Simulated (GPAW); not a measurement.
# The Pd L₃ absorption edge of BePd

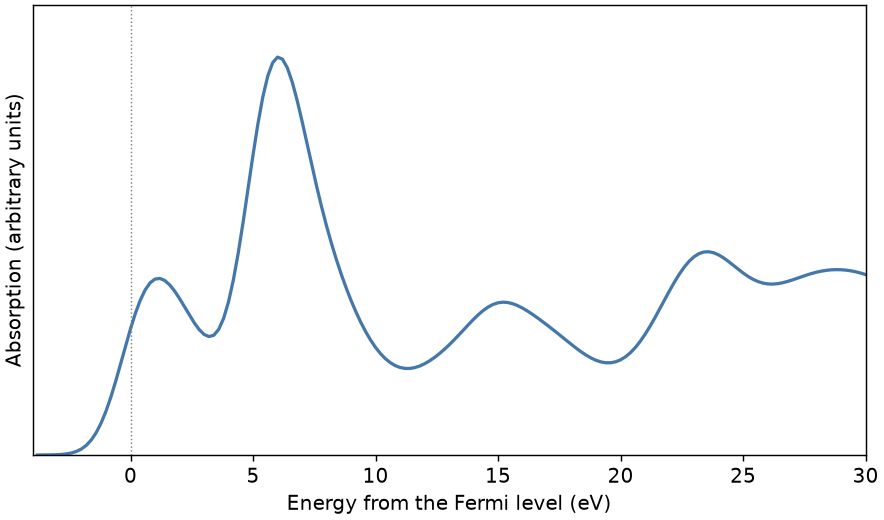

BePd (space group Pm3̄m, No. 221); a = 2.813 Å. The nearest neighbours of the Pd atom in question are eight Be at 2.44 Å and six Pd at 2.81 Å. The Pd L₃ edge was computed with LDA in GPAW, from dipole transitions into the empty bands. One of the 16 atoms of the repeated cell carries a core hole, and the excited electron sits in the lowest empty state. The lines are broadened by a Gaussian of 2.25 eV full width that widens to 3.5 eV at 25 eV.

The curve peaks 6.0 eV above the Fermi level, with others at 1.1 eV, 15.2 eV, 23.5 eV and 28.8 eV. It climbs through half its greatest height at 4.4 eV. Only the L₃ part is shown: the L₂ edge isn't added. With holes 5.6 Å apart the shape may not be converged with the size of the cell.

What the underlying runs cost (GPAW, LDA, BePd, cutoff 430 eV), all on 4 MPI ranks of Intel Xeon Platinum 8488C (Sapphire Rapids), shared host:

| run | atoms | k-mesh | spectrum's k-mesh | empty bands | core hole | wall time |
| --- | --- | --- | --- | --- | --- | --- |
| SCF | 2 | 9×9×9 | – | – | – | 5.7 s |
| core-level spectrum | 16 | 5×5×5 | 5×5×5 | 149 | XCH | 2 min |
